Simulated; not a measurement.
**BaF2 (Fm-3m): refractive index against wavelength**

The refractive index of BaF2 (Fm-3m) below the direct gap (6.93 eV on the mesh) is read from one computed spectrum, n = √(Re ε).

Cell: a, b, c = 4.384, 4.384, 4.384 Å (primitive vectors), 3 atoms.

Method: PBE, independent particles, k-mesh 10×10×10 with interpolation inside its cells, Gaussian parameter 0.15 eV.

Launch of the response step: `dft run input.yaml --threads 4 --pin off --max-ram 8192MiB --backend cpu --events-out ev --progress --plain --runs-dir out`. The run took 6 s, on 4 threads of Arm Neoverse V2, with other jobs on the host.

| wavelength (nm) | photon energy E (eV) | n |
| --- | --- | --- |
| 633 | 1.959 | 1.5983 |
| 532 | 2.331 | 1.6036 |
| 450 | 2.755 | 1.6110 |
| 405 | 3.061 | 1.6173 |
| 365 | 3.397 | 1.6253 |
| 308 | 4.025 | 1.6438 |
| 266 | 4.661 | ? |

In the single-oscillator model n² − 1 = E₀E_d/(E₀² − E²), so 1/(n² − 1) = E₀/E_d − E²/(E₀E_d) is linear in E².

Working, on the rows shown:

| x = E² (eV²) | y = 1/(n² − 1) |
| --- | --- |
| 3.83641 | 0.643268 |
| 5.43137 | 0.636321 |
| 7.59115 | 0.626833 |
| 9.37179 | 0.618942 |
| 11.5384 | 0.609162 |
| 16.2043 | 0.587517 |

Means: x̄ = 8.9956, ȳ = 0.62034. Σ(x − x̄)(y − ȳ) = -0.4499, Σ(x − x̄)² = 99.87. Slope = -0.4499 / 99.87 = -0.004505; intercept = ȳ − slope · x̄ = 0.66087. Turned back into n, the line misses the rows shown by at most 0.0003.

What does the fit predict for the withheld row, and how well does it do?

At x = 21.725 the line gives y = 0.56299, that is 1.6662. The run gave 1.6683, so the extrapolation is off by 0.0021, 3 % of the range in the table.

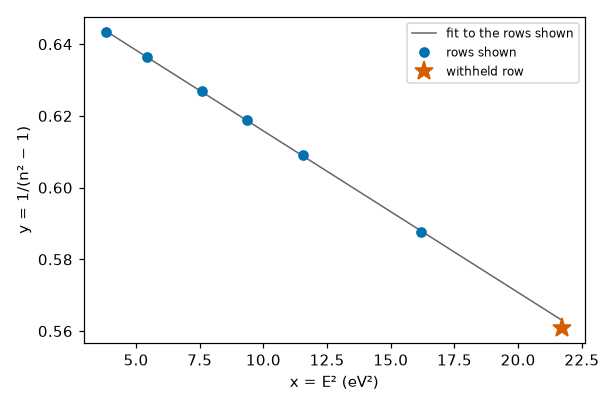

Refitted with all rows, the slope is -0.004606 and the intercept 0.66164. These give E₀ = √(intercept/−slope) = 11.99 eV and E_d = E₀/intercept = 18.1 eV; E₀ is 1.7 times the direct gap. The electronic limit at long wavelengths, without lattice vibrations, is n = √(1 + 1/intercept) = 1.585. Excitons are left out and so are local fields; PBE gaps are as a rule too small. Spin-orbit coupling is left out.
